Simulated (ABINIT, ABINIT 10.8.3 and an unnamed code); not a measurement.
**AlGa3N4 (P-43m): one GW calculation in two programs**

At matched settings, how closely do two programs agree for AlGa3N4 (P-43m)?

Program: ABINIT 10.8.3 and the unnamed code. Level of theory: PBEsol and many-body steps on it, plane waves. Results are calculated unless marked as measured.

## Step 1: The structure

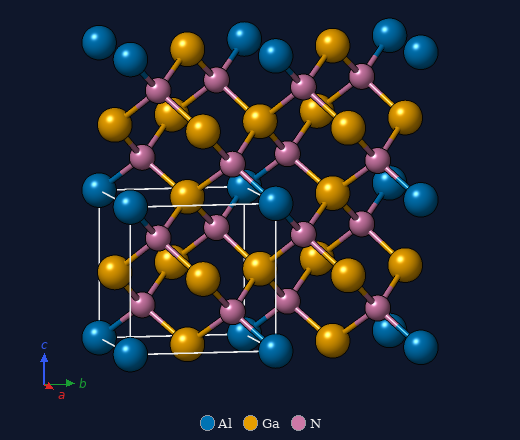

The cell as given, slightly off an axis (aluminium blue, gallium orange, nitrogen pink). 1×2×2 cells are drawn. Bonds to atoms that aren't drawn are left out. Some periodic images of atoms are drawn too.

As a file:

```cif
data_structure
_symmetry_space_group_name_H-M 'P 1'
_symmetry_Int_Tables_number 1
_cell_length_a 4.4717
_cell_length_b 4.4717
_cell_length_c 4.4717
_cell_angle_alpha 90.000
_cell_angle_beta 90.000
_cell_angle_gamma 90.000
_cell_volume 89.42
loop_
_atom_site_label
_atom_site_type_symbol
_atom_site_fract_x
_atom_site_fract_y
_atom_site_fract_z
_atom_site_occupancy
Al1 Al 0.00000 0.00000 0.00000 1
Ga2 Ga 0.50000 0.50000 0.00000 1
Ga3 Ga 0.50000 0.00000 0.50000 1
Ga4 Ga 0.00000 0.50000 0.50000 1
N5 N 0.75571 0.75571 0.24429 1
N6 N 0.75571 0.24429 0.75571 1
N7 N 0.24429 0.75571 0.75571 1
N8 N 0.24429 0.24429 0.24429 1
```

The cell and positions are those that the Materials Project relaxed with its own functionals (PBE, PBE+U or r2SCAN), kept fixed.

## Step 2: Empty states on the mesh, 2×2×2 mesh, 206 bands

This step: ABINIT 10.8.3; DFT, PBEsol, plane waves, norm-conserving pseudopotentials.

The sums over transitions need many empty states on a uniform mesh; this step solves for them.

run.abi reads:

```
acell 3*1.0 Angstrom
rprim 
  4.471685360000 0.000000000000 0.000000000000
  0.000000000000 4.471685360000 0.000000000000
  0.000000000000 0.000000000000 4.471685360000
ntypat 3
znucl 13 31 7
natom 8
typat 1 2 2 2 3 3 3 3
xred 
  0.000000000000 0.000000000000 0.000000000000
  0.500000000000 0.500000000000 0.000000000000
  0.500000000000 0.000000000000 0.500000000000
  0.000000000000 0.500000000000 0.500000000000
  0.755714420000 0.755714420000 0.244285580000
  0.755714420000 0.244285580000 0.755714420000
  0.244285580000 0.755714420000 0.755714420000
  0.244285580000 0.244285580000 0.244285580000
pp_dirpath "pseudos"
pseudos "Al.upf, Ga.upf, N.upf"
ecut 45
ngkpt 2 2 2
nshiftk 1
shiftk 0 0 0
kptopt 1
chksymbreak 0
iscf -2
irdden 1
istwfk *1
nband 206
nbdbuf 18
tolwfr 1e-09
nstep 60
prtvol 0
indata_prefix "in"
outdata_prefix "out"
tmpdata_prefix "tmp"
```

Started as:

```sh
$ OMP_NUM_THREADS=1 mpirun -n 4 abinit run.abi > log
```

Numbers of over 12 decimals in the logs are rounded to 6 here.

Log:

```text
.Version 10.8.3 of ABINIT. v10.8.2 released Aug 2026.

 Symmetries : space group P-4 3 m (#215); Bravais cP (primitive cubic)
[... echo of the input left out ...]
== DATASET  1 ==================================================================
-   mpi_nproc: 4, omp_nthreads: 1 (-1 if OMP is not activated)

--- !DatasetInfo
iteration_state: {dtset: 1, }
dimensions: {natom: 8, nkpt: 4, mband: 206, nsppol: 1, nspinor: 1, nspden: 1, mpw: 8744, }
cutoff_energies: {ecut:  45.0, pawecutdg:  -1.0, }
[...]
2.80964    2.80964    2.81777    2.81777    2.81777    2.84547    2.84547    2.84547
   2.84950    2.84950    2.88491    2.88491    2.93025    2.94577    2.94577    2.94578
   2.99036    2.99040    2.99095    3.03644    3.03751    3.04664
 prteigrs : prtvol=0 or 1, do not print more k-points.

== END DATASET(S) ==============================================================
================================================================================

 -outvars: echo values of variables after computation  --------
            nband         206
             nkpt           4
          spgroup         215
 [... the other variables as echoed above ...]

 Calculation completed.
```

This step gave:

```yaml
gap: 2.296 eV
k_of_the_valence_top: 0, 0, 0
k_of_the_conduction_bottom: 0, 0, 0
least_direct_gap: 2.296 eV
k_points_computed: 4
lowest_point_of_the_top_converged_band_above_the_valence_top: 70.2220 eV
```

On this mesh the gap is 2.296 eV.

The density comes from a self-consistent run that is not shown.

## Step 3: Screening, 2×2×2 mesh, 102 bands, screening to 114.3 eV

The RPA dielectric matrix is built and inverted for each q.

This step: RPA screening on PBEsol, plane waves, norm-conserving pseudopotentials.

run.abi, as its differences from that of step 2:

```diff
@@ -26,10 +26,11 @@
 chksymbreak 0
-iscf -2
-irdden 1
 istwfk *1
-nband 206
-nbdbuf 18
-tolwfr 1e-09
-nstep 60
-prtvol 0
+occopt 1
+irdwfk 1
+optdriver 3
+nband 102
+ecuteps 4.2
+inclvkb 2
+awtr 1
+symchi 1
 indata_prefix "in"
```

Log:

```text
.Version 10.8.3 of ABINIT. v10.8.2 released Aug 2026.

 Symmetries : space group P-4 3 m (#215); Bravais cP (primitive cubic)
[... echo of the input left out ...]
== DATASET  1 ==================================================================
-   mpi_nproc: 4, omp_nthreads: 1 (-1 if OMP is not activated)

--- !DatasetInfo
iteration_state: {dtset: 1, }
dimensions: {natom: 8, nkpt: 4, mband: 102, nsppol: 1, nspinor: 1, nspden: 1, mpw: 8744, }
cutoff_energies: {ecut:  45.0, pawecutdg:  -1.0, }
electrons: {nelect:   8.60000000E+01, charge:   0.00000000E+00, occopt:   1.00000000E+00, tsmear:   1.00000000E-02, }

 SCREENING: Calculation of the susceptibility and dielectric matrices

 Based on a program developped by R.W. Godby, V. Olevano, G. Onida, and L. Reining.
 Incorporated in ABINIT by V. Olevano, G.-M. Rignanese, and M. Torrent.
.Using double precision arithmetic ; gwpc =  8

[... cell and pseudopotentials left out ...]
--------------------------------------------------------------------------------

 ==== K-mesh for the wavefunctions ====
 Number of points in the irreducible wedge :     4
[... list of points left out ...]
 Together with 24 symmetry operations and time-reversal symmetry
 yields     8 points in the full Brillouin Zone.

 ==== Q-mesh for the screening function ====
 Number of points in the irreducible wedge :     4
[... list of points left out ...]
 Together with 24 symmetry operations and time-reversal symmetry
 yields     8 points in the full Brillouin Zone.

 setmesh: FFT mesh size selected  =    36x   36x   36
          total number of points  =        46656

 vcoul_init : cutoff-mode = AUXILIARY_FUNCTION
 q-points for optical limit:   1
     1)      0.000010    0.000020    0.000030

- screening: taking advantage of time-reversal symmetry
- Maximum band index for partially occupied states nbvw = 43
- Remaining bands to be divided among processors   nbcw = 59
- Number of bands treated by each node ~14

 Number of electrons calculated from density =   86.0000; Expected =   86.0000
 average of density, n =  0.142524
 r_s =    1.1876
 omega_plasma =   36.4166 [eV]

 calculating chi0 at frequencies [eV] :
  1    0.000000E+00    0.000000E+00
  2    0.000000E+00    3.641662E+01

--------------------------------------------------------------------------------
  q-point number  1        q = ( 0.000000, 0.000000, 0.000000) [r.l.u.]
--------------------------------------------------------------------------------
[... chi0 elements left out ...]
 For q-point:  0.000010 0.000020 0.000030
  dielectric constant =   8.0707
  dielectric constant without local fields =   8.6517

  Average fulfillment of the sum rule on Im[epsilon] for q-point    1 :     24.83  [%]
[... wings left out ...]
  q-point number  2        q = ( 0.500000, 0.000000, 0.000000) [r.l.u.]
--------------------------------------------------------------------------------
[... chi0 elements left out ...]
  Average fulfillment of the sum rule on Im[epsilon] for q-point    2 :     29.31  [%]

 [... 2 further q-points ...]
```

This step gave:

* ε∞ with local fields, on this mesh, along the program's q direction: 8.071
* the same without local fields: 8.652
* plasma frequency: 36.42 eV
* plane waves in the screening matrix: 251

Local fields lower ε∞ by 7 %. On a Γ-centred mesh this coarse the value itself is usually too large, while a short band sum pulls it down.

## Step 4: ABINIT, norm-conserving, Godby-Needs plasmon pole

The self-energy is evaluated for the states that the input lists, and the levels follow from it, in one-shot runs by the linearised quasiparticle equation.

This step: G0W0 on PBEsol, plane waves, norm-conserving pseudopotentials.

run.abi, as its differences from that of step 3:

```diff
@@ -29,8 +29,15 @@
 irdwfk 1
-optdriver 3
+optdriver 4
 nband 102
+gwcalctyp 0
+ecutsigx 45
+symsigma 1
+nkptgw 1
+kptgw 
+  0.0000000000 0.0000000000 0.0000000000
+bdgw 
+  41 47
 ecuteps 4.2
-inclvkb 2
-awtr 1
-symchi 1
+irdscr 1
+ppmodel 1
 indata_prefix "in"
```

Log:

```text
.Version 10.8.3 of ABINIT. v10.8.2 released Aug 2026.

 Symmetries : space group P-4 3 m (#215); Bravais cP (primitive cubic)
[... echo of the input left out ...]
== DATASET  1 ==================================================================
-   mpi_nproc: 4, omp_nthreads: 1 (-1 if OMP is not activated)

--- !DatasetInfo
iteration_state: {dtset: 1, }
dimensions: {natom: 8, nkpt: 4, mband: 102, nsppol: 1, nspinor: 1, nspden: 1, mpw: 8744, }
cutoff_energies: {ecut:  45.0, pawecutdg:  -1.0, }
electrons: {nelect:   8.60000000E+01, charge:   0.00000000E+00, occopt:   1.00000000E+00, tsmear:   1.00000000E-02, }

 SIGMA: Calculation of the GW corrections

 Based on a program developped by R.W. Godby, V. Olevano, G. Onida, and L. Reining.
 Incorporated in ABINIT by V. Olevano, G.-M. Rignanese, and M. Torrent.
.Using double precision arithmetic ; gwpc =  8

[... cell and pseudopotentials left out ...]
--------------------------------------------------------------------------------

 ==== K-mesh for the wavefunctions ====
 Number of points in the irreducible wedge :     4
[... list of points left out ...]
 Together with 24 symmetry operations and time-reversal symmetry
 yields     8 points in the full Brillouin Zone.

 ==== Q-mesh for screening function ====
 Number of points in the irreducible wedge :     4
[... list of points left out ...]
 Together with 24 symmetry operations and time-reversal symmetry
 yields     8 points in the full Brillouin Zone.

 vcoul_init : cutoff-mode = AUXILIARY_FUNCTION
 q-points for optical limit:   1
     1)      0.000010    0.000020    0.000030
 setmesh: FFT mesh size selected  =    54x   54x   54
          total number of points  =       157464

 Number of electrons calculated from density =   86.0000; Expected =   86.0000
 average of density, n =  0.142524
 r_s =    1.1876
 omega_plasma =   36.4166 [eV]

 === KS Band Gaps ===
  >>>> For spin  1
   Minimum direct gap =   2.2961 [eV], located at k-point      :   0.0000  0.0000  0.0000
   Fundamental gap    =   2.2961 [eV], Top of valence bands at :   0.0000  0.0000  0.0000
                                       Bottom of conduction at :   0.0000  0.0000  0.0000
 SIGMA fundamental parameters:
 PLASMON POLE MODEL  1
 number of plane-waves for SigmaX                 8709
 number of plane-waves for SigmaC and W            251
 number of plane-waves for wavefunctions          8709
 number of bands                                   102
 number of independent spin polarizations            1
 number of spinorial components                      1
 number of k-points in IBZ                           4
 number of q-points in IBZ                           4
 number of symmetry operations                      24
 number of k-points in BZ                            8
 number of q-points in BZ                            8
 number of frequencies for dSigma/dE                 9
 frequency step for dSigma/dE [eV]                0.25
 number of omega for Sigma on real axis              0
 max omega for Sigma on real axis  [eV]           0.00
 zcut for avoiding poles [eV]                     0.10

 EPSILON^-1 parameters (SCR file):
 dimension of the eps^-1 matrix on file            251
 dimension of the eps^-1 matrix used               251
 number of plane-waves for wavefunctions          8709
 number of bands                                   102
 number of q-points in IBZ                           4
 number of frequencies                               2
 number of real frequencies                          1
 number of imag frequencies                          1

 matrix elements of self-energy operator (all in [eV])

 Perturbative Calculation

--- !SelfEnergy_ee
iteration_state: {dtset: 1, }
kpoint     : [   0.000,    0.000,    0.000, ]
spin       : 1
KS_gap     :    2.296
QP_gap     :    3.239
Delta_QP_KS:    0.943
data: !SigmaeeData |
     Band     E0 <VxcDFT>   SigX SigC(E0)      Z dSigC/dE  Sig(E)    E-E0       E
       41   6.453 -18.191 -21.692   3.763   0.794  -0.259 -17.983   0.208   6.661
       42   6.453 -18.191 -21.692   3.763   0.794  -0.259 -17.983   0.208   6.661
       43   6.453 -18.191 -21.692   3.763   0.794  -0.259 -17.983   0.208   6.661
       44   8.749 -13.984  -9.310  -3.265   0.817  -0.224 -12.834   1.151   9.900
       45   9.814 -11.751  -7.185  -3.477   0.835  -0.197 -10.842   0.909  10.723
       46   9.814 -11.751  -7.185  -3.477   0.835  -0.197 -10.842   0.909  10.723
       47   9.814 -11.751  -7.185  -3.477   0.835  -0.197 -10.842   0.909  10.723

== END DATASET(S) ==============================================================
================================================================================

 -outvars: echo values of variables after computation  --------
           etotal      0.0000000000E+00
            nband         102
             nkpt           4
          spgroup         215
 [... the other variables as echoed above ...]

 Calculation completed.
```

This step gave:

```yaml
g0w0_gap_on_the_points_computed: 3.239 eV
starting_gap_on_the_mesh: 2.296 eV
k_of_the_valence_top: 0, 0, 0
k_of_the_conduction_bottom: 0, 0, 0
z_at_the_valence_top: 0.794
z_at_the_conduction_bottom: 0.817
least_direct_g0w0_gap_on_the_computed_points: 3.239 eV
```

The gap on the mesh goes from 2.30 eV to 3.24 eV, a correction of +0.94 eV.

## Step 5: unnamed code, norm-conserving, Godby-Needs plasmon pole

This step: unnamed code; G0W0 on PBEsol, plane waves, norm-conserving pseudopotentials.

G0W0 replaces the xc potential by the self-energy, built once from these orbitals. Only a window of levels is corrected, while the sums run over the empty bands that the input names.

input.yaml reads:

```yaml
crystal:
  lattice:
    - [4.47168536, 0.0, 0.0]
    - [0.0, 4.47168536, 0.0]
    - [0.0, 0.0, 4.47168536]
  atoms:
    - { symbol: Al, position: [0.0, 0.0, 0.0] }
    - { symbol: Ga, position: [0.5, 0.5, 0.0] }
    - { symbol: Ga, position: [0.5, 0.0, 0.5] }
    - { symbol: Ga, position: [0.0, 0.5, 0.5] }
    - { symbol: "N", position: [0.75571442, 0.75571442, 0.24428558] }
    - { symbol: "N", position: [0.75571442, 0.24428558, 0.75571442] }
    - { symbol: "N", position: [0.24428558, 0.75571442, 0.75571442] }
    - { symbol: "N", position: [0.24428558, 0.24428558, 0.24428558] }
kpoints:
  mp_grid: { grid: [2, 2, 2] }
hamiltonian:
  xc: pbesol
  pseudopotentials: { kind: nc, accuracy: stringent }
scf:
  occupations: { method: fixed }
gw:
  n_empty_bands: 59
  ecut_chi: 114.29
  qp_bands: [v2, c2]
  qp_kpoints: [[0.0, 0.0, 0.0]]
  screening: { model: godby_needs }
  pair_densities: pseudo
  plasmon_pole_fit_frequency: 36.4166
basis:
  ecutwfc: 1224.51
```

Started as:

```sh
$ dft run input.yaml --threads 4 --pin off --max-ram 7372MiB --backend cpu --events-out ev --progress --plain --runs-dir out
```

Log:

```text
Warning: basis.ecutwfc = 1224.51 eV is below the records' recommended 1551.049016 eV, and the density's cutoff is lower with it unless basis.ecutrho_ratio is high enough to keep the records' density cutoff: compare with a run at a higher cutoff
Engine: dft, x86_64-unknown-linux-gnu
Pseudopotentials: kind: nc
Pseudopotential: Al, nc, valence charge 3, recommended cutoff 544.227725 eV (normal), Al.nc.paw (PseudoDojo's, or run here from an input of PseudoDojo's; its table is named by hamiltonian.pseudopotentials.accuracy)
Pseudopotential: Ga, nc, valence charge 21, recommended cutoff 1551.049016 eV (normal), Ga.nc.paw (PseudoDojo's, or run here from an input of PseudoDojo's; its table is named by hamiltonian.pseudopotentials.accuracy)
Pseudopotential: N, nc, valence charge 5, recommended cutoff 1142.878222 eV (normal), N.nc.paw (PseudoDojo's, or run here from an input of PseudoDojo's; its table is named by hamiltonian.pseudopotentials.accuracy)
Functional definition: PBEsol
  exchange = pbesol_x
  correlation = pbesol_c
Crystal: 8 atoms, lattice volume = 89.416 Å³
Basis set: ecut = 1224.51 eV, 8709 PW (Γ)
Bands: 52, of which v1, the nominal top of the filled ones, is band 43 counted from 1 (42 counted from 0)
Symmetry: 24 space group operations
Space group: P-43m (ITA 215), of the structure as read, at distance tolerance 4.5e-5 Å
k-points: 4 of 8
Non-local potential: Al, projectors of the file, l = 0: 2, l = 1: 2, l = 2: 2
Non-local potential: Ga, projectors of the file, l = 0: 2, l = 1: 2, l = 2: 2
Non-local potential: N, projectors of the file, l = 0: 2, l = 1: 2
Initial density: superposition of atomic densities (chi_scale 0.1, normalization cell, long waves kept (reshape's long-wave potential 0.06 eV rms))
Initial wavefunctions: pseudopotential atomic-orbital guess
Functional: x = pbesol(κ = 0.804, μ = 0.123457), c = pbesol(β = 0.046)
SCF iter   1: F=—  HF=-21438.357508 eV  |F-HF|=—  |Δ(HF+E_count)|=         —  Δρ=1.08e-1  dr2=9.18e0  ethr=3.10e-3  ⟨swp⟩=4.8  Hψ=642  notcnv=0  defer=24
preconditioner: auto → Resta (q_TF=auto, 2.711 Å⁻¹)  ε∞=4.2  [insulator: Δε(μ)=3.066 eV  Ē_g=17.279 eV  n_scr=26 (ndim 8)  ℏωp=30.9 eV  f_vac=0.000  ε∞_Penn≈4.2]
SCF iter   2: F=—  HF=-21435.836697 eV  |F-HF|=—  |Δ(HF+E_count)|=    2.52e0  Δρ=4.08e-2  dr2=1.01e0  ethr=3.10e-3  ⟨swp⟩=2.5  Hψ=384  notcnv=0  defer=26
SCF iter   3: F=—  HF=-21435.603378 eV  |F-HF|=—  |Δ(HF+E_count)|=   2.33e-1  Δρ=1.65e-2  dr2=1.81e-1  ethr=1.18e-3  ⟨swp⟩=2.2  Hψ=247  notcnv=0  defer=24
SCF iter   4: F=—  HF=-21435.578270 eV  |F-HF|=—  |Δ(HF+E_count)|=   2.51e-2  Δρ=3.02e-3  dr2=3.67e-3  ethr=2.11e-4  ⟨swp⟩=2.2  Hψ=248  notcnv=0  defer=24
SCF iter   5: F=—  HF=-21435.579614 eV  |F-HF|=—  |Δ(HF+E_count)|=   1.34e-3  Δρ=1.15e-3  dr2=5.27e-4  ethr=4.27e-6  ⟨swp⟩=2.2  Hψ=343  notcnv=0  defer=24
SCF iter   6: F=—  HF=-21435.579849 eV  |F-HF|=—  |Δ(HF+E_count)|=   2.34e-4  Δρ=4.21e-4  dr2=5.48e-5  ethr=6.13e-7  ⟨swp⟩=2.0  Hψ=371  notcnv=0  defer=24
SCF iter   7: F=—  HF=-21435.579833 eV  |F-HF|=—  |Δ(HF+E_count)|=   1.59e-5  Δρ=3.91e-5  dr2=5.21e-7  ethr=6.38e-8  ⟨swp⟩=2.8  Hψ=446  notcnv=0  defer=15
SCF iter   8: F=-21435.579833 eV  HF=-21435.579833 eV  |F-HF|=9.60e-9  |Δ(HF+E_count)|=   8.80e-8  Δρ=7.18e-6  dr2=1.83e-8  ethr=1.16e-10  ⟨swp⟩=11.0  Hψ=797  notcnv=0
SCF 1 converged in 8 iterations: F = -21435.579833 eV  dr2 = 1.83e-8
NSCF: frozen V_eff on 4 k-points
G₀W₀ screening: q 1/4
[... further progress lines ...]
SCF converged after 8 iterations
Free energy (F): -21435.579833 eV
Harris-Foulkes:  -21435.579833 eV  (|F-HF|=9.60e-9)
Internal energy: -21435.579833 eV  (E = F + TS)
E sigma→0 (E₀):  -21435.579833 eV
Fermi energy:    10.422728 eV
--- Per-component energies (eV) ---
  E_band       = -2194.588491
  E_kinetic    = 10634.379984
  E_local      = -23130.892606  (includes V_loc(G=0)·N_el)
  E_nonlocal   = -4939.652023
  E_hartree    = 8996.275702
  E_xc         = -2437.437854
  E_vxc        = -2750.990907  (∫ρ·V_xc dr)
  E_ewald      = -10558.253036
  E_smearing   = -0.000000  (= −TS)
  E_closure    = 0.000000  (closes the sum)
  Σ components = -21435.579833   (vs F -21435.579833, Δ=0.00e0)
--- Band table (eV) ---
  k-point 0: bands = [... 39 lower, 7.9557, 10.4227, 10.4227, 10.4227, 12.6990, 13.7476, 13.7476, 13.7476, ... 5 higher]
  k-point 1: bands = [... 39 lower, 8.9470, 8.9470, 9.2255, 9.2255, 15.2425, 15.3404, 16.5483, 16.5483, ... 5 higher]
  k-point 2: bands = [... 39 lower, 9.4379, 9.4818, 9.4818, 9.8140, 17.0043, 17.2107, 17.2107, 17.6445, ... 5 higher]
  k-point 3: bands = [... 39 lower, 9.6826, 9.7436, 9.7436, 9.7436, 15.3134, 15.3134, 15.3134, 16.5600, ... 5 higher]
--- G₀W₀: ω_p = 36.4166 eV, 8 q-points, 59 empty bands' worth ---
  eigenvalues of the whole cell's RPA ε∞ on this k-mesh (on a slab, of 1 + 4πα/V) = 8.4253, 8.4253, 8.4253; static W/v taken at q = 0 is 0.118691
  GN-PPA: 40884/469961 pairs with Re ω̃² < 0 across q-mesh
  bands read: the sum over 102 bands ends inside a degenerate multiplet in 3 slots, whose members it reads at an even weight; the widest, k=3: bands 101 to 103 (counted from 1) at 2/3 each
    ik  band        ε_KS         Σx   Σc(E_QP)       V_xc       Z   E_QP_lin       E_QP  E_QP is
     0    42     10.4227   -22.1365     3.9615   -18.1709  0.7875    10.4187    10.4187  root
     0    43     10.4227   -22.1365     3.9615   -18.1709  0.7875    10.4187    10.4187  root
     0    44     12.6990    -9.3220    -3.7051   -13.9927  0.8098    13.6695    13.6647  root
     0    45     13.7476    -7.2254    -3.8297   -11.7626  0.8287    14.4577    14.4551  root
```

It took 6.9 s on 4 threads; peak memory 0.83 GiB; 24 s of CPU time.

Numbers from this step:

- G0W0 gap on the points computed: 3.246 eV
- starting gap on the mesh: 2.276 eV
- Z at the valence top: 0.7875
- Z at the conduction bottom: 0.8098
- k of the valence top: 0, 0, 0
- k of the conduction bottom: 0, 0, 0
- gap by the linearised equation: 3.251 eV

Against G0W0 in ABINIT (2×2×2 mesh, 102 bands, screening to 114.3 eV, Godby-Needs plasmon pole), the gap moves by +0.007 eV.

(Continued in part 2 of 2.)

[Paths, hosts, dates, memory and timing lines, banners, echoed tables and standing remarks are left out of the program output.]

[Logs are printed without paths, hosts, clocks, repeated set-up lines and the standing remarks that a program may print on its own settings, such as how far it seeks lower states.]

[Runs of the session that timed out or met a known fault of the program may be left out.]

[Hosts, paths, dates, database ids (printed as entryN), source tags and the programs' standing remarks are cut or masked in the printed files.]

[G0W0 gaps are taken among the corrected bands and points alone; a level outside them can change the order at an edge.]

[Where the unnamed code stands beside ABINIT at settings called matched, ABINIT's density can come from a denser mesh and the files from another edition; pairs whose starting gaps differed by over 0.03 eV were left out, so agreement reads better than it is.]
